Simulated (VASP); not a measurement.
# The band structure of AgCl under strain

AgCl in the cubic space group Pm3̄m; a = 3.434 Å. An LDA calculation by VASP (8 × 8 × 8 k-points). Changes of the cell edges count from the unstrained cell. Each panel has its zero at its own valence-band top.

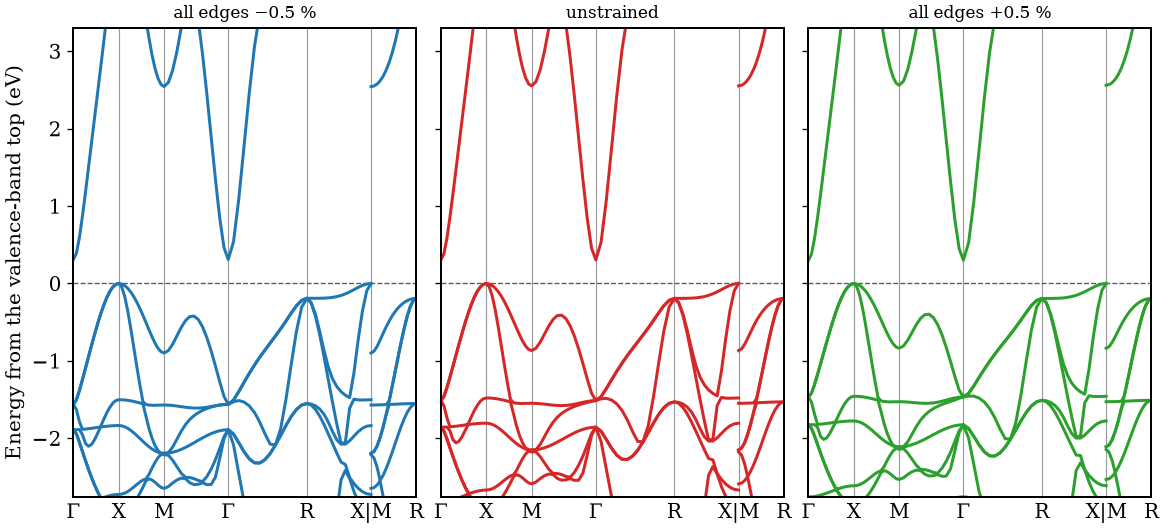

| cell | gap on the path (eV) | smallest vertical gap (eV) | valence top | conduction bottom |
| --- | --- | --- | --- | --- |
| all edges −0.5 % | 0.31 | 1.87 | X | Γ |
| unstrained | 0.30 | 1.82 | X | Γ |
| all edges +0.5 % | 0.30 | 1.77 | X | Γ |

The gap on this path changes by less than 0.01 eV. Gaps from LDA tend to fall short of measured ones, often by a third or more. The run leaves out spin–orbit coupling, which splits some of these bands by up to a few tenths of an eV. AgCl normally takes another structure (Fm3̄m).

Measured cost of the runs behind these results (VASP, SCF and bands, LDA, AgCl, 2 atoms, k-mesh 8×8×8, cutoff 400 eV): 3 runs, 10 to 11 s each, on 4 MPI ranks of Intel Xeon Platinum 8488C (Sapphire Rapids), shared host.
